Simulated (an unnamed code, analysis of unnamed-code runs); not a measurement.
# Monovacancy in Ni: vacancy formation, PBE-D3(BJ), part 2 of 2

Subject: monovacancy in Ni. Wanted: its vacancy formation, in one set-up (PBE-D3(BJ), 64-site cell, PBE-D3(BJ) lattice, 420 eV, k: 3x3x3 Gamma-centred). The model is a cell of 64 host atoms with 1 Ni taken out. The formation energy is the energy of the cell with the vacancy less that of the same number of atoms in the perfect cell.

unnamed code; PBE-D3(BJ), 64-site cell, PBE-D3(BJ) lattice, 420 eV, k: 3x3x3 Gamma-centred.

So far: Set-up; Relaxation, charge 0.

## Step 2: Relaxation, charge 0 (continued)

Level of this step: plane-wave PAW DFT, PBE-D3(BJ); relaxation of all atoms of a defect supercell (unnamed code).

Step by step:

| step | energy less that of the first step (eV) | largest force component (eV/Å) |
| --- | --- | --- |
| 1 | 0.0000 | 0.2221 |
| 2 | -0.0399 | 0.1519 |
| 3 | -0.0718 | 0.0085 |
| 4 | -0.0718 | 0.0086 |

The run keeps the 48 symmetry operations that it works with, so distortions that break them were not tested.

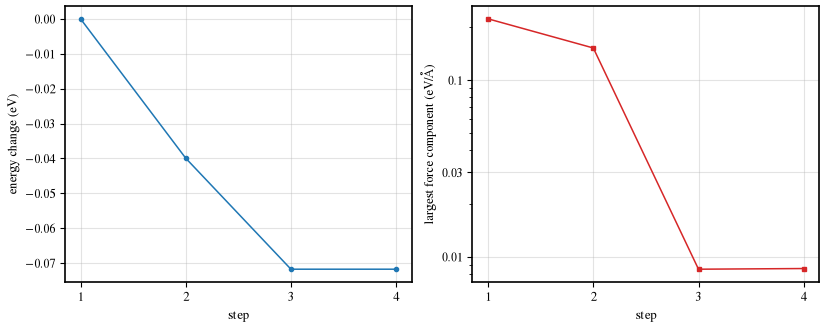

Energy and largest force along the relaxation.

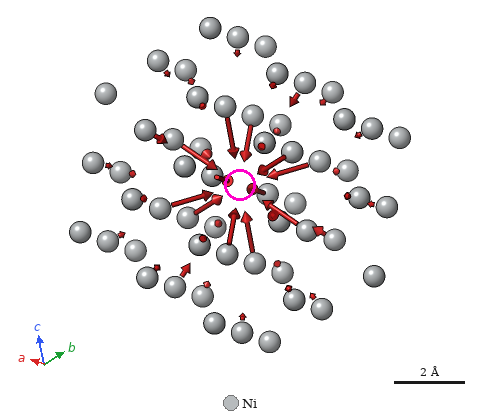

Displacements in the relaxation near the centre, exaggerated; the longest in the cell stands for 0.03 Å. A ring marks the centre wherever it is empty.

The atoms that moved most (Å):

| atom | dx | dy | dz | length |
| --- | --- | --- | --- | --- |
| Ni42 | 0.024 | 0.024 | 0.000 | 0.034 |
| Ni27 | 0.000 | 0.024 | 0.024 | 0.034 |
| Ni39 | 0.024 | 0.000 | 0.024 | 0.034 |
| Ni31 | -0.024 | 0.024 | 0.000 | 0.034 |
| Ni54 | 0.024 | -0.024 | 0.000 | 0.034 |
| Ni45 | 0.000 | 0.024 | -0.024 | 0.034 |
| Ni57 | 0.024 | 0.000 | -0.024 | 0.034 |
| Ni28 | -0.024 | 0.000 | 0.024 | 0.034 |

Neighbours of the ideal centre at the end:

| atom | distance (Å) |
| --- | --- |
| Ni42 | 2.426 |
| Ni27 | 2.426 |
| Ni39 | 2.426 |
| Ni31 | 2.426 |
| Ni54 | 2.426 |
| Ni45 | 2.426 |
| Ni57 | 2.426 |
| Ni28 | 2.426 |
| Ni40 | 2.426 |
| Ni43 | 2.426 |
| Ni46 | 2.426 |
| Ni58 | 2.426 |

This step gave:

- free energy: -367930.2028 eV
- smearing term TS: -0.01273 eV
- total moment: 43.92 μB
- integral of the absolute spin density: 49.87 μB
- spin contamination: 0.4898

The relaxation ends 1.1 meV an atom lower, with a largest force component of 0.0086 eV/Å.

## Step 3: Defect-free supercell

The perfect cell is run with the same cutoff and k-points as the defect cell, so that sampling errors largely cancel in the difference.

This step: plane-wave PAW DFT, PBE-D3(BJ); single point of the defect-free supercell.

System of this step: The cell holds 64 atoms: 64 Ni. Cell: a = 9.840 Å, b = 9.840 Å, c = 9.840 Å, α = 60.0°, β = 60.0°, γ = 60.0°.

Contents of host/input.yaml:

```yaml
crystal:
  lattice:
    - [0.0, 6.9576788131, 6.9576788131]
    - [6.9576788131, 0.0, 6.9576788131]
    - [6.9576788131, 6.9576788131, 0.0]
  atoms:
    - { symbol: Ni, position: [0.0, 0.0, 0.0], spin: 0.7 }
    - { symbol: Ni, position: [0.0, 0.0, 0.25], spin: 0.7 }
    - { symbol: Ni, position: [0.0, 0.0, 0.5], spin: 0.7 }
    - { symbol: Ni, position: [0.0, 0.0, 0.75], spin: 0.7 }
    - { symbol: Ni, position: [0.0, 0.25, 0.0], spin: 0.7 }
    - { symbol: Ni, position: [0.0, 0.25, 0.25], spin: 0.7 }
    - { symbol: Ni, position: [0.0, 0.25, 0.5], spin: 0.7 }
    - { symbol: Ni, position: [0.0, 0.25, 0.75], spin: 0.7 }
[... 50 atom lines left out ...]
    - { symbol: Ni, position: [0.75, 0.5, 0.5], spin: 0.7 }
    - { symbol: Ni, position: [0.75, 0.5, 0.75], spin: 0.7 }
    - { symbol: Ni, position: [0.75, 0.75, 0.0], spin: 0.7 }
    - { symbol: Ni, position: [0.75, 0.75, 0.25], spin: 0.7 }
    - { symbol: Ni, position: [0.75, 0.75, 0.5], spin: 0.7 }
    - { symbol: Ni, position: [0.75, 0.75, 0.75], spin: 0.7 }
magnetization:
  spin_polarized: true
basis:
  ecutwfc: 420
  xc_grid: 2
hamiltonian:
  xc: pbe
  dispersion: d3bj
kpoints:
  mp_grid: { grid: [3, 3, 3] }
scf:
  occupations: { method: methfessel_paxton, width: 0.1 }
  max_iter: 120
output:
  forces: true
```

Launch:

```console
$ dft run input.yaml --threads 4 --pin off --max-ram 14131MiB --backend cpu --events-out ev --progress --plain --runs-dir out
```

Numbers of over 12 decimals in the logs are rounded to 6 here.

The log of the run:

```text
[...]
Crystal: 64 atoms, lattice volume = 673.633 Å³
Basis set: ecut = 420 eV, 13323 PW (Γ), exchange–correlation on 144×144×144 points (8 copies of the dense FFT grid, shifted against one another)
Bands: 719, of which v1, the nominal top of the filled ones, is band 576 counted from 1 (575 counted from 0)
Symmetry: 3072 space group operations
[...]
k-points: 4 of 27
[...]
Starting moments: Σ|m| = 44.8 μB on 64 of 64 sites
[...]
SCF iter   1: F=—  HF=-373721.348728 eV  |F-HF|=—  |Δ(HF+E_count)|=         —  Δρ=9.08e-2 (↑1.19e-2 ↓9.08e-2)  dr2=3.71e1  dr2_m=1.18e1  M=53.546 μB ∫|m|=56.496 μB  β_m=0.30  ethr=3.10e-3  ⟨swp⟩=4.6  Hψ=17088  notcnv=0  defer=145
[...]
SCF iter  15: F=-373772.200132 eV  HF=-373772.200132 eV  |F-HF|=2.21e-8  |Δ(HF+E_count)|=   4.03e-8  S|Δr|=    0.00e0  Δρ=1.95e-6 (↑9.71e-7 ↓1.95e-6)  dr2=1.30e-8  dr2_m=5.13e-9  M=44.615 μB ∫|m|=50.538 μB  ethr=8.68e-12  ⟨swp⟩=2.9  Hψ=18200  notcnv=0
SCF 1 converged in 15 iterations: F = -373772.200132 eV  dr2 = 1.30e-8
[...]
this state was not tested for a lower state beside it, because cold or Methfessel-Paxton smearing, or corrected tetrahedra, fill the levels in a way that the test cannot read (fill_not_monotonic; see scf.lower_state_search)
SCF converged after 15 iterations
Magnetization: 44.6153 μB (598.3077 up, 553.6923 down)
Absolute magnetization: 50.5928 μB (∫|ρ↑−ρ↓|, with the PAW one-centre terms)
[...]
Per-site moments (μB) at R_I (Å): [(0.737079, 1.014713), (0.737079, 1.014713), (0.737079, 1.014713), [... 61 left out ...]
Free energy (F): -373772.200132 eV
[...]
Internal energy: -373772.218697 eV  (E = F + TS)
E sigma→0 (E₀):  -373772.204773 eV
Entropy (-TS):   0.018565 eV (0.290 meV/atom)
Fermi energy:    18.965213 eV
[...]
```

Run time: 5.3 min. Hardware: 4 threads of Arm Neoverse V2, shared host; peak memory 8.3 GiB; 21 min of CPU time.

Read from the output:

```yaml
free_energy: -373772.2001 eV
smearing_term_ts: -0.01857 eV
total_moment: 44.62 μB
integral_of_the_absolute_spin_density: 50.59 μB
spin_contamination: 0.4845
```

The cell carries a net spin moment of 44.62 μB and an absolute one of 50.59 μB.

## Step 4: What came out

* energy gained by relaxing the atoms: 0.07 eV
* vacancy formation energy at fixed volume, 0 K: 1.81 eV
* moment of the cell: 43.9 μB
* time of the whole chain: 23 min on 4 threads

Vacancy formation energy: computed 1.81 eV, measured 1.6 eV; 0.21 eV above the measurement. The calculation is for 0 K; measured enthalpies come from near the melting point and hold vibrational and anharmonic parts. Semilocal functionals misjudge the energy of a vacancy's internal surface; LDA and PBEsol usually give larger values than PBE.

[Logs are printed without paths, hosts, clocks, repeated set-up lines and the standing remarks that a program may print on its own settings, such as how far it seeks lower states.]

[Hosts, paths, dates, database ids (printed as entryN), source tags and the programs' standing remarks are cut or masked in the printed files.]

[For some hosts the program warned that the k-mesh of the response run may be too coarse for force constants and the static dielectric constant; such warnings are not shown here.]
